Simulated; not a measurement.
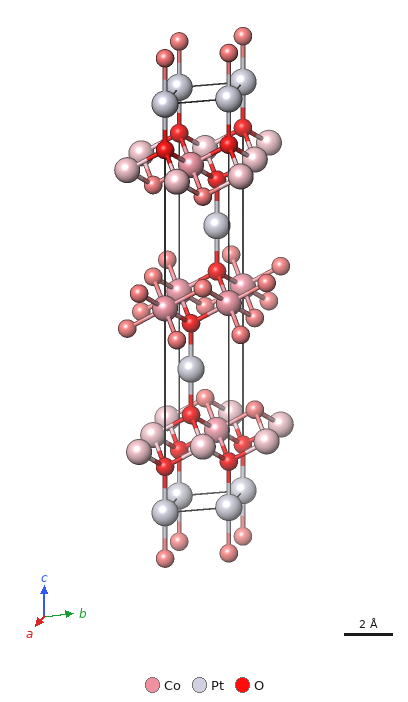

Figure 1. The structure (ball-and-stick view of the cell 3 times as large as that of the calculation, set on its symmetry axes, seen slightly off an axis; neighbours outside the cell are drawn fainter). Near neighbours in the crystal (not all of them lie inside the picture): Co has 6 O at 1.90 Å; Pt has 2 O at 2.00 Å; O has 3 Co at 1.90 Å and 1 Pt at 2.00 Å.

## Single-point calculation of CoPtO$_{2}$

System: CoPtO$_{2}$ (R-3m, 4 atoms in the cell).
Method: DFT, PBE, PAW with the program's default frozen-core files, scalar-relativistic, no spin polarisation.

The structure derives from a Materials Project entry. It belongs to a series of runs on one base structure; here: no spin polarisation, PAW files.

## Output
```
basis.fft_grid_basis auto: the FFT boxes are laid along the combinations [[1, -1, 0], [0, 1, 0], [0, -1, 1]] of the cell's own vectors, 2.825, 6.159 and 2.825 Å long. The dense box has 20×45×20 points. Along the cell's own vectors, as sized, it would have 45×45×45, 5.06 times as many. Of the 12 symmetry operations that the crystal satisfies within crystal.symmetry.tolerance (time reversal apart; of a slab, those that keep its plane) the dense box along the cell's own vectors carries 12, and the one as laid loses 8 of those. basis.fft_grid_basis: typed keeps the cell's own vectors: state it where this run's energies or levels are differenced outside the engine with another run's, or held beside a run that keeps those vectors. Those combinations have planes normal to reciprocal vector 3, as the cell's own vectors have. Each planar average written beside output.write_density, output.write_potential has a row for each plane of the box: 20. The volumetric files lie along those combinations, not along the cell's own vectors: a cube or XSF file states them, and fields.json those of NumPy files.
Engine: dft, x86_64-unknown-linux-gnu
Pseudopotentials: kind: paw
Pseudopotential: Co, paw, valence charge 17, recommended cutoff 420 eV (normal), Co.paw
Pseudopotential: Pt, paw, valence charge 18, recommended cutoff 420 eV (normal), Pt.paw
Pseudopotential: O, paw, valence charge 6, recommended cutoff 420 eV (normal), O.paw
Functional definition: PBE
  parameter kappa = 0.804
  parameter beta = 0.06672455060314922
  exchange = pbe_x(kappa = kappa, mu = beta*pi^2/3)
  correlation = pbe_c(beta = beta)
Crystal: 4 atoms, lattice volume = 41.036 Å³
Basis set: ecut = 420 eV, 805 PW (Γ), FFT grids on a1−a2, a2, −a2+a3, exchange–correlation on 40×90×40 points (8 copies of the dense FFT grid, shifted against one another)
Bands: 29, of which v1, the nominal top of the filled ones, is band 24 counted from 1 (23 counted from 0)
Symmetry: 12 space group operations
Space group: R-3m (ITA 166), of the structure as read, at distance tolerance 3.4e-5 Å
k-points: 189 of 1728
Non-local potential: Co, projectors of the file, l = 0: 3, l = 1: 2, l = 2: 3, l = 3: 1
Non-local potential: Pt, projectors of the file, l = 0: 3, l = 1: 2, l = 2: 2, l = 3: 1
Non-local potential: O, projectors of the file, l = 0: 2, l = 1: 2, l = 2: 1
PAW form: soft (Blöchl's): semilocal exchange-correlation on the pseudo side does not see the compensation charge
PAW one-centre angular grid: Co, 590 points (default); XC on 64 Gauss nodes
PAW one-centre angular grid: Pt, 590 points (default); XC on 64 Gauss nodes
PAW one-centre angular grid: O, 110 points (default); XC on 64 Gauss nodes
Initial density: superposition of atomic densities (neutral atoms: chi_scale 0, normalization atom), corrected by the library's trained network
Initial wavefunctions: pseudopotential atomic-orbital guess
Functional: x = pbe(κ = 0.804, μ = 0.2195149727645171), c = pbe(β = 0.06672455060314922)
SCF iter   1: F=—  HF=-18782.405543 eV  |F-HF|=—  |Δ(HF+E_count)|=         —  Δρ=5.62e-3  dr2=1.23e-2  ethr=1.77e-3  ⟨swp⟩=6.3  Hψ=21865  notcnv=0
preconditioner: auto → Kerker (q_TF=auto, 2.791 Å⁻¹)  [metal: Δε(μ)=0.019 eV  Ē_g=10.767 eV  σ=0.050 eV  W_gap=0.10  n_scr=16 (ndim 8)  ℏωp=32.3 eV  f_vac=0.005  D(μ)=1.33/eV (n_scr^D=4)]
SCF iter   2: F=—  HF=-18782.405545 eV  |F-HF|=—  |Δ(HF+E_count)|=   1.68e-6  Δρ=2.82e-3  dr2=4.60e-3  ethr=2.61e-5  ⟨swp⟩=1.6  Hψ=7918  notcnv=0
SCF iter   3: F=—  HF=-18782.405252 eV  |F-HF|=—  |Δ(HF+E_count)|=   2.93e-4  Δρ=5.70e-4  dr2=5.70e-4  ethr=9.78e-6  ⟨swp⟩=1.0  Hψ=5461  notcnv=0
SCF iter   4: F=—  HF=-18782.405206 eV  |F-HF|=—  |Δ(HF+E_count)|=   4.64e-5  Δρ=4.12e-4  dr2=6.80e-5  ethr=1.21e-6  ⟨swp⟩=1.0  Hψ=5466  notcnv=0
SCF iter   5: F=—  HF=-18782.405127 eV  |F-HF|=—  |Δ(HF+E_count)|=   7.88e-5  Δρ=9.22e-5  dr2=9.95e-6  ethr=1.45e-7  ⟨swp⟩=2.0  Hψ=7908  notcnv=0
SCF iter   6: F=—  HF=-18782.405126 eV  |F-HF|=—  |Δ(HF+E_count)|=   6.81e-7  Δρ=4.26e-5  dr2=1.33e-6  ethr=2.12e-8  ⟨swp⟩=2.1  Hψ=9672  notcnv=0
SCF iter   7: F=-18782.405126 eV  HF=-18782.405126 eV  |F-HF|=5.25e-9  |Δ(HF+E_count)|=   8.51e-8  Δρ=1.07e-5  dr2=3.26e-8  ethr=2.13e-10  ⟨swp⟩=7.4  Hψ=35208  notcnv=0
SCF 1 converged in 7 iterations: F = -18782.405126 eV  dr2 = 3.26e-8
  greatest PAW one-centre occupation: 1.000 electrons in one spin orbital (limit 2), on the Co atom at site 0 (counted from 0), in its partial waves of l = 1
```

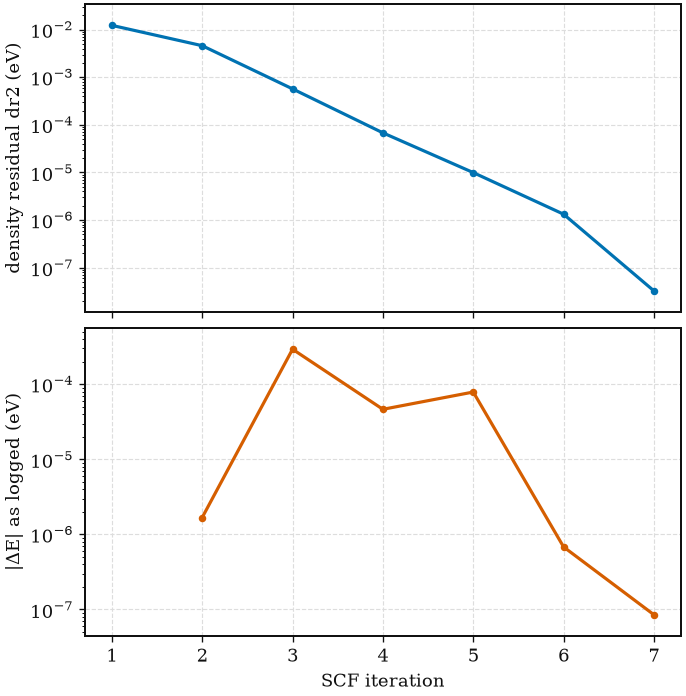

Figure 2. Convergence of the self-consistent field: density residual dr2 and size of the energy change against the SCF iteration. The residual falls at every step.

```
SCF converged after 7 iterations
Free energy (F): -18782.405126 eV
Harris-Foulkes:  -18782.405126 eV  (|F-HF|=5.25e-9)
Internal energy: -18782.394822 eV  (E = F + TS)
E sigma→0 (E₀):  -18782.399974 eV
Entropy (-TS):   -0.010304 eV (-2.576 meV/atom)
Fermi energy:    16.682297 eV
--- Per-component energies (eV) ---
  E_band       = -473.072463
  E_kinetic    = 1438.847436
  E_local      = -5687.586925  (includes V_loc(G=0)·N_el)
  E_nonlocal   = 752.168053
  E_hartree    = 2280.808704
  E_xc         = -566.573634
  E_vxc        = -694.174258  (∫ρ·V_xc dr)
  E_paw        = -11283.312243  (= ΣΔE_a)
  E_vpaw       = -843.953610  (= ΣTr[D̂ρ^β])
  E_aug_tail   = 0.005000  (compensation charges beyond the density's cutoff)
  E_ewald      = -5716.751213
  E_smearing   = -0.010304  (= −TS)
  E_closure    = -0.000000  (closes the sum)
  Σ components = -18782.405126   (vs F -18782.405126, Δ=0.00e0)
--- Forces (eV/Å), atoms counted from 1 ---
  atom   1  Co     0.00000000    -0.00000000     0.00000000
  atom   2  Pt    -0.00000000     0.00000000    -0.00000000
  atom   3  O      0.00000000     0.00000000     0.03762553
  atom   4  O      0.00000000    -0.00000000    -0.03762553
  max |Σ_I F_I| component: 1.85e-17 eV/Å
--- Stress (GPa, compression-positive) ---
        6.138958       0.000000      -0.000000
        0.000000       6.138958       0.000000
        0.000000       0.000000       6.695789
  P = ⅓ Tr σ = 6.3246 GPa (63.246 kbar)
--- Band table (eV; the first three rows and the last of 189) ---
  k-point 0: bands = ["-82.1226", "-79.0922", "-42.3772", "-42.3772", "-42.3475", "-36.7156", "-36.0175", "-36.0175", "-5.0619", "-3.1267", "6.8915", "9.4993", "10.0393", "10.0393", "11.9916", "13.2518", "13.2518", "13.3755", "13.3755", "14.6612", "14.6612", "14.9850", "14.9850", "15.0833", "18.4858", "18.4858", "19.3589", "22.0883", "25.5644"]
  k-point 1: bands = ["-82.1215", "-79.0917", "-42.3824", "-42.3784", "-42.3467", "-36.7133", "-36.0371", "-36.0224", "-4.9802", "-3.1200", "6.9963", "9.6953", "9.8027", "10.0779", "12.1928", "12.8063", "13.0076", "13.2922", "13.5654", "14.5708", "14.6960", "14.9593", "15.1280", "15.1284", "18.3240", "18.4210", "19.4737", "22.5113", "25.7586"]
  k-point 2: bands = ["-82.1185", "-79.0904", "-42.3967", "-42.3818", "-42.3444", "-36.7069", "-36.0904", "-36.0357", "-4.7483", "-3.1041", "7.2809", "9.3467", "10.1839", "10.1850", "11.9102", "12.4751", "12.5511", "13.1085", "14.0502", "14.1679", "14.6940", "14.9802", "15.2904", "15.4535", "17.9781", "18.2583", "19.7165", "23.5397", "26.3028"]
  k-point 188: bands = ["-82.1226", "-79.0922", "-42.3772", "-42.3772", "-42.3474", "-36.7157", "-36.0175", "-36.0175", "-4.8184", "-3.5133", "8.5211", "9.2041", "9.9531", "10.1792", "10.1792", "12.5701", "12.5701", "13.3838", "13.3838", "14.7508", "14.7508", "15.7308", "15.8314", "15.8314", "18.0616", "18.0616", "20.5750", "21.0753", "25.2892"]
--- Löwdin populations: 4 sites ---
  site symbol       q [e]
     0     Co     15.9610
     1     Pt     17.5404
     2      O      6.6477
     3      O      6.6477
  spilling = 0.004322 (of n_electrons = 47.000000)
```

## File populations.tsv
```
# site	symbol	l	j	q
# orbitals = lowdin
# n_electrons = 47.000000
# spilling = 0.004322
0	Co	0_3S	-	1.986840
0	Co	0_4S	-	0.453786
0	Co	1_3P	-	5.997157
0	Co	2_3D	-	7.523187
1	Pt	0_5S	-	1.986884
1	Pt	0_6S	-	0.880281
1	Pt	1_5P	-	5.996101
1	Pt	2_5D	-	8.677175
2	O	0_2S	-	1.775816
2	O	1_2P	-	4.871902
3	O	0_2S	-	1.775816
3	O	1_2P	-	4.871902
```

## File rho_z.tsv
```
# z_ang	rho[e/angstrom^3]
# format = dft-planar-average/11
# lattice	1.412269917	0.815374417	5.939389109
# lattice	-1.412269917	0.815374417	5.939389109
# lattice	0.000000000	-1.630748834	5.939389109
# sites	4
# site	27	0.000000000	0.000000000	8.909083664
# site	78	0.000000000	0.000000000	0.000000000
# site	8	0.000000000	0.000000000	15.818184420
# site	8	0.000000000	0.000000000	1.999982908
0.000000	1.540239e0
0.307960	1.500228e0
0.615920	1.385538e0
0.923879	1.212629e0
1.231839	1.012982e0
1.539799	8.372518e-1
1.847759	7.526371e-1
2.155718	8.221809e-1
2.463678	1.058245e0
2.771638	1.354352e0
3.079598	1.494240e0
3.387557	1.354352e0
3.695517	1.058245e0
4.003477	8.221809e-1
4.311437	7.526371e-1
4.619396	8.372518e-1
4.927356	1.012982e0
5.235316	1.212629e0
5.543276	1.385538e0
5.851235	1.500228e0
```

## File v_z.tsv
```
# z_ang	v_es[eV]	v_tot[eV]
# format = dft-planar-average/11
# xc	pbe
# density_cutoff_ev	1680
# datasets	Co=:simpson_from_first_knot:soft	Pt=:simpson_from_first_knot:soft	O=:simpson_from_first_knot:soft
# lattice	1.412269917	0.815374417	5.939389109
# lattice	-1.412269917	0.815374417	5.939389109
# lattice	0.000000000	-1.630748834	5.939389109
# sites	4
# site	27	0.000000000	0.000000000	8.909083664
# site	78	0.000000000	0.000000000	0.000000000
# site	8	0.000000000	0.000000000	15.818184420
# site	8	0.000000000	0.000000000	1.999982908
0.000000	1.948236e0	-1.266007e1
0.307960	2.333459e0	-1.216308e1
0.615920	3.444886e0	-1.073191e1
0.923879	5.017730e0	-8.679925e0
1.231839	6.513517e0	-6.619218e0
1.539799	7.809159e0	-4.748034e0
1.847759	9.035347e0	-3.000291e0
2.155718	1.009507e1	-1.537993e0
2.463678	1.073138e1	-6.615783e-1
2.771638	1.083919e1	-4.519215e-1
3.079598	1.081867e1	-4.478935e-1
3.387557	1.083919e1	-4.519215e-1
3.695517	1.073138e1	-6.615783e-1
4.003477	1.009507e1	-1.537993e0
4.311437	9.035347e0	-3.000291e0
4.619396	7.809159e0	-4.748034e0
4.927356	6.513517e0	-6.619218e0
5.235316	5.017730e0	-8.679925e0
5.543276	3.444886e0	-1.073191e1
5.851235	2.333459e0	-1.216308e1
```

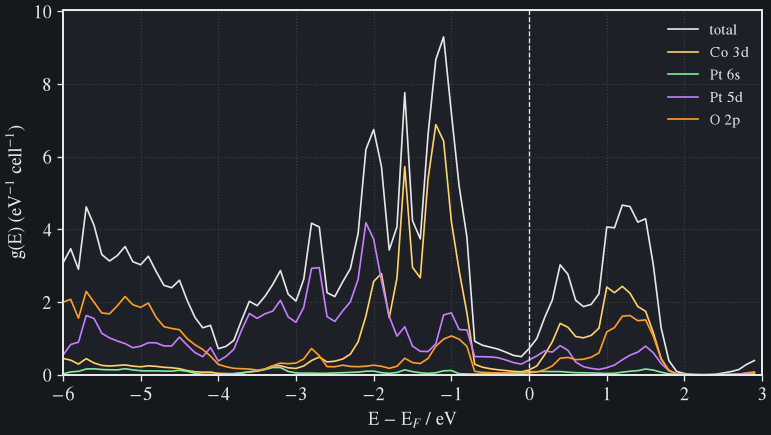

Figure 3. Density of states (projected on Löwdin-orthogonalised atomic shells), with energies from the Fermi level. There are states at the Fermi level: a metal at this level of theory.

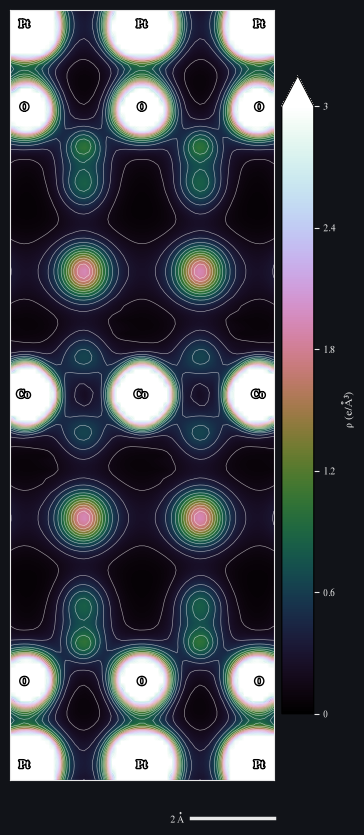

Figure 4. Valence charge density (pseudo) on the (010) plane of the conventional cell. Atoms in the plane: Co, Pt and O. Pt–O (2.00 Å): the density is about 0.88 e/Å³ at the midpoint. Away from the nuclei the density in this plane falls to 0.05 e/Å³ at its lowest. The fields are those of the smooth PAW valence density.

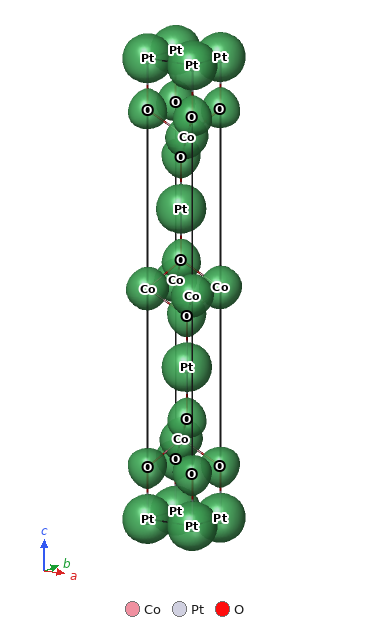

Figure 5. Isosurface of the valence electron density at 1 e/Å³ (green), seen slightly off an axis. Sticks mark near contacts. The outline is the cell set on symmetry axes. At this value the density breaks into separate islands; it holds about 75 % of the electrons treated as valence (semicore included). It is pinched off along the Co–O (1.90 Å) and Pt–O (2.00 Å) contacts. On the grid the lowest density along these lines, outside the cores, is 0.74 e/Å³ (Co–O, 1.90 Å) and 0.85 e/Å³ (Pt–O, 2.00 Å).

The run was set up as follows.

## Input file
```yaml
crystal:
  lattice:
    - [1.4122699173, 0.8153744169, 5.9393891094]
    - [-1.4122699173, 0.8153744169, 5.9393891094]
    - [0.0, -1.6307488338, 5.9393891094]
  atoms:
    - { symbol: Co, position: [0.5, 0.5, 0.5] }
    - { symbol: Pt, position: [0.0, 0.0, 0.0] }
    - { symbol: O, position: [0.88775597, 0.88775597, 0.88775597] }
    - { symbol: O, position: [0.11224403, 0.11224403, 0.11224403] }
kpoints:
  mp_grid: { grid: [12, 12, 12] }
scf:
  occupations: { method: fermi_dirac, width: 0.05 }
  lower_state_search: "off"
hamiltonian:
  xc: pbe
  pseudopotentials: { kind: paw }
output:
  forces: true
  stress: true
  eigenvalues: true
  populations: true
  dos: { projected: true, de: 0.1, e_range: [-8, 5] }
  write_density: true
  write_potential: true
  elf: true
  volumetric_format: npy
```

Launched with:
```bash
dft run input.yaml --threads 2 --pin off --max-ram 6144MiB --backend cpu --events-out ev --progress --plain --runs-dir out
```

## Summary

| quantity | value |
| --- | --- |
| outcome | converged |
| space group (tolerance 0.01 Å) | R-3m (166) |
| electrons treated | 47 |
| free energy | −18782.4051 eV |
| Fermi energy | 16.682 eV |
| pressure | 6.32 GPa |
| electronic character | metal |
| largest force (length of the vector) | 0.038 eV/Å |
| hardware | 2 threads of AMD EPYC (Zen 3), 16 GiB of memory available, shared host |
| wall time | 5.5 s (CPU time 11 s) |
| peak memory | 0.49 GiB |

## Remarks

The run has no spin polarisation, so a magnetic state may lie lower. Spin–orbit coupling is left out, which matters for Pt. The cell is under a pressure of 6.3 GPa at this level, so it is not at its equilibrium volume.
